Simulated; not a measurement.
# Electronic density of states of BiTeBr monolayer

BiTeBr monolayer, a = 4.200 Å in the plane. Computed with PBEsol (a plane-wave cutoff of 420 eV and 6 × 6 × 1 k-points). The curves are smoothed (Gaussian, σ = 0.23 eV). Zero is the top of the valence band.

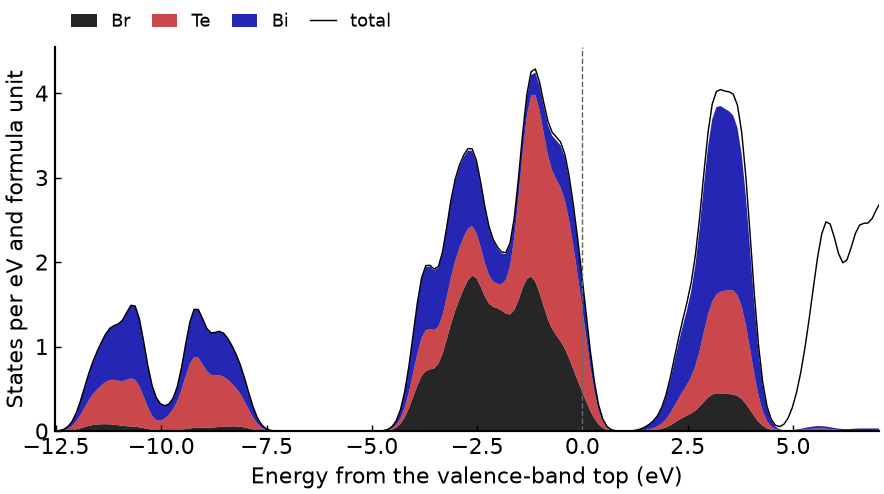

At the top of the valence band, within 1 eV of its edge, the states are a mix of Te 5p (53 %) and Br 4p (30 %). Above the gap of 1.8 eV, the first 1.5 eV of empty states are a mix of Bi 6p (57 %) and Te 5p (24 %). The filled states in the plot form two groups, 3.7 eV from each other: 12 electrons per formula unit between −4.2 and 0.0 eV (Br 4p and Te 5p lead) and 4 electrons per formula unit between −11.9 and −7.9 eV (Te 5s and Bi 6s lead). The tallest filled peak in the plot stands near −1.1 eV and is a mix of Te 5p (52 %) and Br 4p (41 %).

PBEsol as a rule gives too small a gap. Spin–orbit coupling is left out. It splits the 6p states of Bi by over 1 eV, which narrows such gaps, often by several tenths of an eV.

Measured cost: 7.6 s on 8 threads of Arm Neoverse V1, shared host (SCF, states at listed k-points, fields at the nuclei and DOS, PBEsol, BiTeBr, 3 atoms, k-mesh 6×6×1, cutoff 420 eV).
